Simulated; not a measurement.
## In2O3 (R-3c): H_i (bond centre, by O), q = +1

How does the lattice of In2O3 (R-3c) respond to H_i (bond centre, by O) at charge +1, and which states lie at the filling edge? The model is a cell of 80 host atoms with 1 H put in.

Method: plane-wave PAW DFT, r2SCAN; relaxation and single points of a defect supercell at fixed charge in a uniform background.

## 1. Starting point

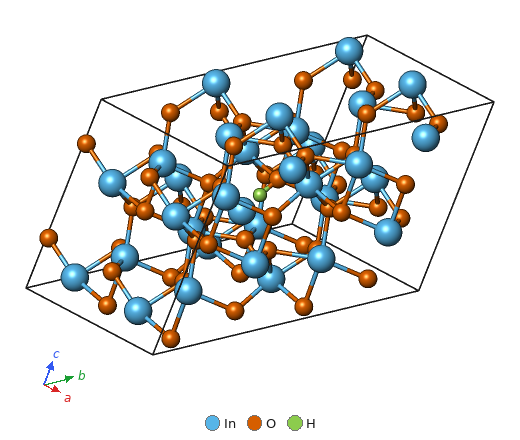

Start, viewed slightly off an axis; indium blue, oxygen orange, hydrogen green. Some periodic images of atoms are drawn too.

The cell holds 81 atoms: 32 In, 48 O and 1 H. Cell: a = 11.607 Å, b = 11.607 Å, c = 11.607 Å, α = 56.7°, β = 56.7°, γ = 56.7°. It derives from In2O3 (space group R-3c). Nearest the centre at fractional (0.601, 0.277, 0.703): H81 at 0.00 Å, O55 at 1.06 Å, In53 at 1.07 Å, O18 at 2.40 Å, O50 at 2.50 Å, In11 at 2.59 Å, O57 at 2.61 Å, O56 at 2.61 Å. The cell carries charge +1.

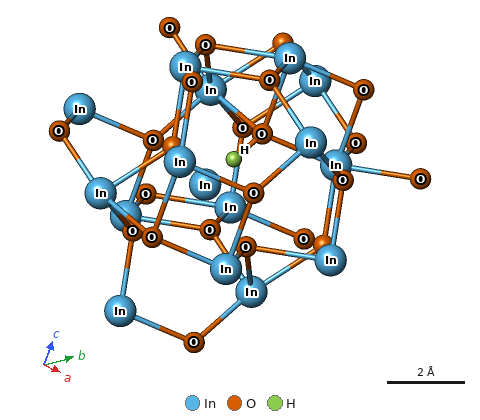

The atoms within 5 Å of the centre.

Coordinates:

```xyz
81
Lattice="5.5087 3.1804 9.7090 -5.5087 3.1804 9.7090 0.0000 -6.3609 9.7090" Properties=species:S:1:pos:R:3 pbc="T T T"
In    0.0000    0.0000    9.3634
In    0.0000    0.0000   12.4819
In    0.0000    0.0000    5.2001
In    0.0000    0.0000    2.0816
O    -1.9374   -0.1753    6.0681
O     0.8169    1.7655    6.0681
O     1.1205   -1.5902    6.0681
O     1.9374    0.1753    8.4954
O    -1.1205    1.5902    8.4954
O    -0.8169   -1.7655    8.4954
In    0.0000   -3.1804   14.2179
In    0.0000   -3.1804   17.3364
In    0.0000   -3.1804   10.0546
In    0.0000   -3.1804    6.9361
O    -1.9374   -3.3557   10.9226
O     0.8169   -1.4149   10.9226
O     1.1205   -4.7707   10.9226
O     1.9374   -3.0052   13.3499
O    -1.1205   -1.5902   13.3499
O    -0.8169   -4.9460   13.3499
In   -2.7543    1.5902   14.2179
In   -2.7543    1.5902   17.3364
In   -2.7543    1.5902   10.0546
In   -2.7543    1.5902    6.9361
O    -4.6918    1.4149   10.9226
O    -1.9374    3.3557   10.9226
O    -1.6338    0.0000   10.9226
O    -0.8169    1.7655   13.3499
O    -3.8749    3.1804   13.3499
O    -3.5713   -0.1753   13.3499
In   -2.7543   -1.5902   19.0724
In   -2.7543   -1.5902   22.1909
In   -2.7543   -1.5902   14.9091
In   -2.7543   -1.5902   11.7906
O    -4.6918   -1.7655   15.7771
O    -1.9374    0.1753   15.7771
O    -1.6338   -3.1804   15.7771
O    -0.8169   -1.4149   18.2044
O    -3.8749    0.0000   18.2044
O    -3.5713   -3.3557   18.2044
In    2.7543    1.5902   14.2179
In    2.7543    1.5902   17.3364
In    2.7543    1.5902   10.0546
In    2.7543    1.5902    6.9361
O     0.8169    1.4149   10.9226
O     3.5713    3.3557   10.9226
O     3.8749    0.0000   10.9226
O     4.6918    1.7655   13.3499
O     1.6338    3.1804   13.3499
O     1.9374   -0.1753   13.3499
In    2.7543   -1.5902   19.0724
In    2.7543   -1.5902   22.1909
In    2.7543   -1.5902   14.9091
In    2.7543   -1.5902   11.7906
O     0.8169   -1.7655   15.7771
O     3.5713    0.1753   15.7771
O     3.8749   -3.1804   15.7771
O     4.6918   -1.4149   18.2044
O     1.6338    0.0000   18.2044
O     1.9374   -3.3557   18.2044
In    0.0000    3.1804   19.0724
In    0.0000    3.1804   22.1909
In    0.0000    3.1804   14.9091
In    0.0000    3.1804   11.7906
O    -1.9374    3.0052   15.7771
O     0.8169    4.9460   15.7771
O     1.1205    1.5902   15.7771
O     1.9374    3.3557   18.2044
O    -1.1205    4.7707   18.2044
O    -0.8169    1.4149   18.2044
In    0.0000    0.0000   23.9269
In    0.0000    0.0000   27.0454
In    0.0000    0.0000   19.7636
In    0.0000    0.0000   16.6451
O    -1.9374   -0.1753   20.6316
O     0.8169    1.7655   20.6316
O     1.1205   -1.5902   20.6316
O     1.9374    0.1753   23.0589
O    -1.1205    1.5902   23.0589
O    -0.8169   -1.7655   23.0589
H     1.7855   -1.6781   15.3435
```

The host's dielectric constants go in as inputs: (5.22, 5.22, 4.98) for the electrons alone, (12.14, 12.14, 15.15) with the ions, computed on the host (DFPT, PBEsol, on the r2SCAN cell), and a cell off the functional's own equilibrium shifts the ionic part.

The cell's shortest repeat is 11.0 Å.

## 2. Relaxation, r2SCAN

Each atom starts 0.05 Å or so off its site in a random direction. Forces are taken at one point at (¼, ¼, ¼). The cell holds 1 electron fewer than the neutral one, with a uniform background that keeps it neutral on the whole.

qp1.relax/input.yaml

```yaml
crystal:
  lattice:
    - [2.75434774, 1.59022343, 4.85449674]
    - [-2.75434774, 1.59022343, 4.85449674]
    - [0.0, -3.1804468, 4.85449676]
  atoms:
    - { symbol: In, position: [0.64293421, 0.64293421, 0.64293421] }
    - { symbol: In, position: [0.85706579, 0.85706579, 0.85706579] }
    - { symbol: In, position: [0.35706579, 0.35706579, 0.35706579] }
    - { symbol: In, position: [0.14293421, 0.14293421, 0.14293421] }
    - { symbol: O, position: [0.04658888, 0.75, 0.45341112] }
    - { symbol: O, position: [0.75, 0.45341112, 0.04658888] }
    - { symbol: O, position: [0.45341112, 0.04658888, 0.75] }
    - { symbol: O, position: [0.95341112, 0.25, 0.54658888] }
    - { symbol: O, position: [0.54658888, 0.95341112, 0.25] }
    - { symbol: O, position: [0.25, 0.54658888, 0.95341112] }
  supercell: [2, 2, 2]
  defects:
    - { interstitial: { symbol: H, position: [0.600903, 0.276779, 0.702655] } }
total_charge: 1
basis:
  ecutwfc: 500
  xc_grid: 2
hamiltonian:
  xc: r2scan
  pseudopotentials: { kind: paw, paw: { folder: soft_1 } }
kpoints:
  mp_grid: { grid: [1, 1, 1], shift: [0.25, 0.25, 0.25] }
scf:
  occupations: { method: fixed }
  max_iter: 80
output:
  forces: true
  charged_corrections:
    epsilon: [5.22, 5.22, 4.98]
    static_epsilon: [12.14, 12.14, 15.15]
relax:
  f_tol: 0.02
  max_steps: 80
  random_displacement: { amplitude: 0.05, seed: 7465 }
checkpoint:
  write: "../qp1.relax.run"
  compress: false
  write_wavefunctions: true
  write_every: 100000
```

Run with:

```
dft run input.yaml --threads 4 --pin off --max-ram 15073MiB --backend cpu --events-out ev --progress --plain --runs-dir out
```

Numbers of over 12 decimals in the logs are rounded to 6 here.

What it wrote:

```text
[... repeated set-up lines and file paths are left out, and long positions are rounded to six places ...]
Engine: dft, aarch64-unknown-linux-gnu
Pseudopotentials: kind: paw
Pseudopotential: In, paw, valence charge 13, recommended cutoff 500 eV (meta_gga), soft_1/In.paw
Pseudopotential: O, paw, valence charge 6, recommended cutoff 500 eV (meta_gga), soft_1/O.paw
Pseudopotential: H, paw, valence charge 1, recommended cutoff 500 eV (meta_gga), soft_1/H.paw
Functional definition: r2SCAN
  parameter k0 = 0.174
  parameter k1 = 0.065
  parameter a1 = 4.9479
  exchange = r2scan_x(k0 = k0, k1 = k1, a1 = a1)
  correlation = r2scan_c
Crystal: 81 atoms, lattice volume = 1020.616 Å³
Basis set: ecut = 500 eV, 25859 PW (Γ), exchange–correlation on 180×180×180 points (8 copies of the dense FFT grid, shifted against one another)
Bands: 433, of which v1, the nominal top of the filled ones, is band 352 counted from 1 (351 counted from 0)
Symmetry: 1 space group operations
k-points: 1
Non-local potential: In, projectors of the file, l = 0: 2, l = 1: 2, l = 2: 2, l = 3: 1
Non-local potential: O, projectors of the file, l = 0: 2, l = 1: 2, l = 2: 1
Non-local potential: H, projectors of the file, l = 0: 2, l = 1: 1
PAW form: soft (Blöchl's): semilocal exchange-correlation on the pseudo side does not see the compensation charge
PAW frozen core: In, regenerated for the run's functional (the file was generated under x = pbe(κ = 0.804, μ = 0.219515), c = pbe(β = 0.066725))
PAW frozen core: O, regenerated for the run's functional (the file was generated under x = pbe(κ = 0.804, μ = 0.219515), c = pbe(β = 0.066725))
PAW one-centre angular grid: In, 590 points (default); XC on 160 Gauss nodes
PAW one-centre angular grid: O, 302 points (default); XC on 160 Gauss nodes
PAW one-centre angular grid: H, 302 points (default); XC on 160 Gauss nodes
Initial density: superposition of atomic densities (chi_scale 0.1, normalization cell, long waves kept (reshape's long-wave potential 0.05 eV rms))
Initial wavefunctions: pseudopotential atomic-orbital guess
Functional: x = r2scan, c = r2scan; τ floored in thin density (d = 2e-4 eV/Å³)
SCF iter   1: F=—  HF=-206915.983058 eV  |F-HF|=—  |Δ(HF+E_count)|=         —  Δρ=7.72e-2  dr2=4.55e1  dr2_τ=4.00e0  ethr=3.10e-3  ⟨swp⟩=4.0  Hψ=1628  notcnv=0  defer=78
preconditioner: auto → Resta (q_TF=auto, 2.565 Å⁻¹)  ε∞=4.0  [insulator: Δε(μ)=2.206 eV  Ē_g=17.904 eV  n_scr=294 (ndim 8)  ℏωp=30.8 eV  f_vac=0.000  ε∞_Penn≈4.0]
SCF iter   2: F=—  HF=-206909.615510 eV  |F-HF|=—  |Δ(HF+E_count)|=    6.37e0  Δρ=3.95e-2  dr2=1.07e1  dr2_τ=5.53e-1  ethr=3.10e-3  ⟨swp⟩=2.0  Hψ=823  notcnv=0  defer=78
SCF iter   3: F=—  HF=-206908.966712 eV  |F-HF|=—  |Δ(HF+E_count)|=   6.49e-1  Δρ=9.39e-3  dr2=1.06e0  dr2_τ=1.05e-1  ethr=1.52e-3  ⟨swp⟩=2.0  Hψ=825  notcnv=0  defer=78
SCF iter   4: F=—  HF=-206908.832027 eV  |F-HF|=—  |Δ(HF+E_count)|=   1.35e-1  Δρ=3.75e-3  dr2=1.05e-1  dr2_τ=1.39e-2  ethr=1.51e-4  ⟨swp⟩=3.0  Hψ=861  notcnv=0  defer=79
SCF iter   5: F=—  HF=-206908.841248 eV  |F-HF|=—  |Δ(HF+E_count)|=   9.22e-3  Δρ=1.08e-3  dr2=1.11e-2  dr2_τ=6.52e-4  ethr=1.48e-5  ⟨swp⟩=3.0  Hψ=1130  notcnv=0  defer=79
SCF iter   6: F=—  HF=-206908.844605 eV  |F-HF|=—  |Δ(HF+E_count)|=   3.36e-3  Δρ=7.76e-4  dr2=4.88e-3  dr2_τ=5.53e-4  ethr=1.57e-6  ⟨swp⟩=3.0  Hψ=1021  notcnv=0  defer=79
SCF iter   7: F=—  HF=-206908.845062 eV  |F-HF|=—  |Δ(HF+E_count)|=   4.57e-4  Δρ=1.21e-4  dr2=1.35e-4  dr2_τ=1.15e-5  ethr=6.94e-7  ⟨swp⟩=3.0  Hψ=716  notcnv=0  defer=79
SCF iter   8: F=—  HF=-206908.845134 eV  |F-HF|=—  |Δ(HF+E_count)|=   7.21e-5  Δρ=9.02e-5  dr2=6.81e-5  dr2_τ=7.38e-6  ethr=1.92e-8  ⟨swp⟩=3.0  Hψ=924  notcnv=0  defer=79
SCF iter   9: F=-206908.845122 eV  HF=-206908.845122 eV  |F-HF|=2.49e-7  |Δ(HF+E_count)|=   1.27e-5  Δρ=1.62e-5  dr2=2.79e-6  dr2_τ=1.52e-7  ethr=1.42e-9  ⟨swp⟩=4.0  Hψ=1717  notcnv=0
SCF 1 converged in 9 iterations: F = -206908.845122 eV  dr2 = 2.79e-6
  greatest PAW one-centre occupation: 0.990 electrons in one spin orbital (limit 2), on the In atom at site 40 (counted from 0), in its partial waves of l = 2
relax step   1: F+E_penalty+E_count = -206908.84512176 eV  Δ(F+E_penalty+E_count) = +0.000e0 eV  max|allowed force component| = 3.083e1 eV/Å  Δτ_max = 0.0000 Å  (9 SCF iters, dr2 threshold 1.00e-5 eV, accepted)
[... the SCF cycles and remarks between the steps are left out from here to the last step ...]
relax step   2: F+E_penalty+E_count = -206915.64521513 eV  Δ(F+E_penalty+E_count) = -6.800e0 eV  max|allowed force component| = 1.041e1 eV/Å  Δτ_max = 0.1995 Å  (7 SCF iters, dr2 threshold 1.00e-4 eV, accepted)
relax step   3: F+E_penalty+E_count = -206917.72105737 eV  Δ(F+E_penalty+E_count) = -2.076e0 eV  max|allowed force component| = 3.299e0 eV/Å  Δτ_max = 0.1797 Å  (6 SCF iters, dr2 threshold 1.00e-4 eV, accepted)
relax step   4: F+E_penalty+E_count = -206918.29408640 eV  Δ(F+E_penalty+E_count) = -5.730e-1 eV  max|allowed force component| = 7.057e-1 eV/Å  Δτ_max = 0.1452 Å  (6 SCF iters, dr2 threshold 1.00e-4 eV, accepted)
relax step   5: F+E_penalty+E_count = -206918.44758162 eV  Δ(F+E_penalty+E_count) = -1.535e-1 eV  max|allowed force component| = 9.300e-1 eV/Å  Δτ_max = 0.1999 Å  (6 SCF iters, dr2 threshold 3.11e-5 eV, accepted)
relax step   6: F+E_penalty+E_count = -206918.56315544 eV  Δ(F+E_penalty+E_count) = -1.156e-1 eV  max|allowed force component| = 1.809e0 eV/Å  Δτ_max = 0.1960 Å  (5 SCF iters, dr2 threshold 5.41e-5 eV, accepted)
relax step   7: F+E_penalty+E_count = -206918.72363037 eV  Δ(F+E_penalty+E_count) = -1.605e-1 eV  max|allowed force component| = 2.005e0 eV/Å  Δτ_max = 0.2000 Å  (5 SCF iters, dr2 threshold 1.00e-4 eV, accepted)
relax step   8: F+E_penalty+E_count = -206918.92648965 eV  Δ(F+E_penalty+E_count) = -2.029e-1 eV  max|allowed force component| = 1.868e0 eV/Å  Δτ_max = 0.1928 Å  (5 SCF iters, dr2 threshold 1.00e-4 eV, accepted)
relax step   9: F+E_penalty+E_count = -206919.14942102 eV  Δ(F+E_penalty+E_count) = -2.229e-1 eV  max|allowed force component| = 1.843e0 eV/Å  Δτ_max = 0.1964 Å  (6 SCF iters, dr2 threshold 1.00e-4 eV, accepted)
relax step  10: F+E_penalty+E_count = -206919.39266326 eV  Δ(F+E_penalty+E_count) = -2.432e-1 eV  max|allowed force component| = 8.272e-1 eV/Å  Δτ_max = 0.2000 Å  (6 SCF iters, dr2 threshold 1.00e-4 eV, accepted)
relax step  11: F+E_penalty+E_count = -206919.46762977 eV  Δ(F+E_penalty+E_count) = -7.497e-2 eV  max|allowed force component| = 8.604e-2 eV/Å  Δτ_max = 0.1572 Å  (5 SCF iters, dr2 threshold 1.00e-4 eV, accepted)
relax step  12: F+E_penalty+E_count = -206919.47147514 eV  Δ(F+E_penalty+E_count) = -3.845e-3 eV  max|allowed force component| = 1.996e-1 eV/Å  Δτ_max = 0.0719 Å  (7 SCF iters, dr2 threshold 4.63e-7 eV, accepted)
relax step  13: F+E_penalty+E_count = -206919.47171396 eV  Δ(F+E_penalty+E_count) = -2.388e-4 eV  max|allowed force component| = 3.942e-1 eV/Å  Δτ_max = 0.1964 Å  (7 SCF iters, dr2 threshold 2.49e-6 eV, accepted)
relax step  14: F+E_penalty+E_count = -206919.47501308 eV  Δ(F+E_penalty+E_count) = -3.299e-3 eV  max|allowed force component| = 1.821e-1 eV/Å  Δτ_max = 0.0753 Å  (5 SCF iters, dr2 threshold 1.00e-4 eV, accepted)
relax step  15: F+E_penalty+E_count = -206919.47927080 eV  Δ(F+E_penalty+E_count) = -4.258e-3 eV  max|allowed force component| = 1.607e-2 eV/Å  Δτ_max = 0.0282 Å  (5 SCF iters, dr2 threshold 7.08e-6 eV, accepted)
iter 1 solved again at ethr=4.22e-10 eV; its pass at ethr=3.10e-3 eV (dr2=2.97e-6 eV) is discarded
SCF iter   1: F=—  HF=-206919.479272 eV  |F-HF|=—  |Δ(HF+E_count)|=         —  Δρ=1.68e-5  dr2=2.97e-6  dr2_τ=3.15e-7  ethr=4.22e-10  ⟨swp⟩=1.0  Hψ=1085  notcnv=0  defer=78
SCF iter   2: F=—  HF=-206919.479272 eV  |F-HF|=—  |Δ(HF+E_count)|=   1.36e-7  Δρ=7.39e-6  dr2=7.27e-7  dr2_τ=5.48e-8  ethr=4.22e-10  ⟨swp⟩=3.0  Hψ=709  notcnv=0  defer=78
SCF iter   3: F=—  HF=-206919.479272 eV  |F-HF|=—  |Δ(HF+E_count)|=   1.60e-7  Δρ=4.30e-6  dr2=2.28e-7  dr2_τ=1.57e-8  ethr=1.03e-10  ⟨swp⟩=2.0  Hψ=697  notcnv=0  defer=78
SCF iter   4: F=-206919.479272 eV  HF=-206919.479272 eV  |F-HF|=1.04e-8  |Δ(HF+E_count)|=   6.37e-8  Δρ=1.61e-6  dr2=2.26e-8  dr2_τ=2.83e-9  ethr=1.42e-11  ⟨swp⟩=4.0  Hψ=1431  notcnv=0
SCF 16 converged in 4 iterations: F = -206919.479272 eV  dr2 = 2.26e-8
relax step  16: F+E_penalty+E_count = -206919.47927195 eV  Δ(F+E_penalty+E_count) = -1.149e-6 eV  max|allowed force component| = 1.535e-2 eV/Å  Δτ_max = 0.0000 Å  (4 SCF iters, accepted)
NSCF: frozen V_eff on 1 k-points
the band table was solved once a step of the walk had ended and its energy, with any forces and stress, was formed, with the checks that follow a solve (1635 applications of the Hamiltonian). They found nothing against the state; [...]
iter 1 solved again at ethr=3.27e-12 eV; its pass at ethr=3.10e-3 eV (dr2=2.30e-8 eV) is discarded
SCF iter   1: F=—  HF=-206919.479272 eV  |F-HF|=—  |Δ(HF+E_count)|=         —  Δρ=1.61e-6  dr2=2.26e-8  dr2_τ=2.83e-9  ethr=3.27e-12  ⟨swp⟩=2.0  Hψ=1553  notcnv=0
SCF iter   2: F=-206919.479272 eV  HF=-206919.479272 eV  |F-HF|=0.00e0  |Δ(HF+E_count)|=   1.63e-9  Δρ=5.52e-7  dr2=3.98e-9  dr2_τ=5.65e-10  ethr=3.22e-12  ⟨swp⟩=3.0  Hψ=1140  notcnv=0
SCF 17 converged in 2 iterations: F = -206919.479272 eV  dr2 = 3.98e-9
NSCF: frozen V_eff on 1 k-points
the band table was solved once a step of the walk had ended and its energy, with any forces and stress, was formed, with the checks that follow a solve (1190 applications of the Hamiltonian). They found nothing against the state; [...]
SCF converged after 2 iterations
Free energy (F): -206919.479272 eV
Harris-Foulkes:  -206919.479272 eV  (|F-HF|=0.00e0)
Internal energy: -206919.479272 eV  (E = F + TS)
E sigma→0 (E₀):  -206919.479272 eV
Fermi energy:    8.488296 eV
--- Per-component energies (eV) ---
  E_band       = -217.924248
  E_kinetic    = 15211.441754
  E_local      = -45157.313170  (includes V_loc(G=0)·N_el)
  E_nonlocal   = 13060.031533
  E_hartree    = 17795.689451
  E_xc         = -7562.637474
  E_vxc        = -7847.349765  (∫ρ·V_xc dr)
  E_paw        = -143619.600525  (= ΣΔE_a)
  E_vpaw       = -11581.942062  (= ΣTr[D̂ρ^β])
  E_aug_tail   = 0.009517  (compensation charges beyond the density's cutoff)
  E_vtau       = 505.818716  (kinetic-family band-sum trace: ∫τ·v_τ [+ j·A + Jᵃ·Aᵃ] dr)
  E_ewald      = -56676.464771
  E_core_change = 29.364413  (= ΣΔE_core)
  E_smearing   = -0.000000  (= −TS)
  E_closure    = -0.000000  (closes the sum)
  E_deformation_potential = 17.712194  (in the stress; not in F)
  Σ components = -206919.479272   (vs F -206919.479272, Δ=0.00e0)
--- Forces (eV/Å), atoms counted from 1 ---
  atom   1  In     0.00005862     0.00101143     0.00196230
  atom   2  In     0.00707204    -0.00464330     0.00541947
  [... 8 atoms left out ...]
  atom  11  In     0.00484199     0.01536152     0.00464311
  atom  12  In    -0.00403144     0.00286763    -0.00349669
  [... 5 atoms left out ...]
  atom  18  O      0.00425095    -0.00879165    -0.00298479
  [... 31 atoms left out ...]
  atom  50  O      0.00031288    -0.00120492    -0.00316911
  [... 2 atoms left out ...]
  atom  53  In    -0.00941980     0.00527636    -0.00406019
  [... 1 atom left out ...]
  atom  55  O      0.00157235    -0.00242967    -0.00128387
  atom  56  O      0.00590315     0.00610050     0.00650450
  atom  57  O      0.00154031    -0.00388969     0.00072203
  [... 16 atoms left out ...]
  atom  74  In     0.00455269    -0.00505687    -0.00738944
  [... 6 atoms left out ...]
  atom  81  H      0.00339157     0.00024985     0.00153039
  max |Σ_I F_I| component: 1.04e-3 eV/Å
--- Charged-cell corrections in eV (Makov–Payne, q = +1.000 e, ε = [12.140, 12.140, 15.150]) ---
  F (periodic)     = -206919.479272  (uncorrected; the corrections below are reported, never added to it)
  E_corr1          = +0.158000  (monopole, q²α_M/2ε̄L, of the cell on which ε is isotropic)
  F Makov-Payne    = -206919.321272  (F + E_corr1; no measured alignment; for a localised charge, not one spread in a band: unchecked)
  no potential alignment in this run, which stands beside a crystal: run the host's input off dft write-host-input, and read the two finished runs by dft place-levels (neither reads a slab, a wire or a sheet, whose cell leaves a vacuum)
--- Band table (eV) ---
  k-point 0: bands = ["-11.7738", "-9.9235", "-9.6746", "-9.6168", [... 425 left out ...] "19.8162", "19.8755", "19.9093", "19.9474"]
--- Relaxed structure (16 steps of the walk, 16 accepted, 0 SCFs on fresh bases) ---
  F+E_penalty+E_count = -206919.47927195 eV   max|allowed force component| = 1.535e-2 eV/Å
  atoms:
    - { symbol: In, position: [0.319366, 0.320334, 0.325308] }
    - { symbol: In, position: [0.429454, 0.427239, 0.427790] }
    [... 8 atoms left out ...]
    - { symbol: In, position: [0.316541, 0.316556, 0.826899] }
    - { symbol: In, position: [0.415461, 0.436852, 0.941262] }
    [... 5 atoms left out ...]
    - { symbol: O, position: [0.476403, 0.126008, 0.771211] }
    [... 31 atoms left out ...]
    - { symbol: O, position: [0.626709, 0.269174, 0.473943] }
    [... 2 atoms left out ...]
    - { symbol: In, position: [0.687302, 0.161836, 0.669369] }
    [... 1 atom left out ...]
    - { symbol: O, position: [0.550917, 0.365122, 0.721682] }
    - { symbol: O, position: [0.875657, 0.223752, 0.521435] }
    - { symbol: O, position: [0.726332, 0.022628, 0.871309] }
    [... 16 atoms left out ...]
    - { symbol: In, position: [0.573937, 0.581419, 0.564196] }
    [... 6 atoms left out ...]
    - { symbol: H, position: [0.614840, 0.330588, 0.772996] }
```

Elapsed: 9.4 min, on 4 threads of Arm Neoverse V2, shared host; peak memory 3.8 GiB; 36 min of CPU time.

(Part 1 of 2 ends here.)

[Logs are printed without paths, hosts, clocks, repeated set-up lines and the standing remarks that a program may print on its own settings, such as how far it seeks lower states.]

[Hosts, paths, dates, database ids (printed as entryN), source tags and the programs' standing remarks are cut or masked in the printed files.]

[A defect's name tells the site on which it was built; relaxed atoms can leave that site.]

[For some hosts the program warned that the k-mesh of the response run may be too coarse for force constants and the static dielectric constant; such warnings are not shown here.]
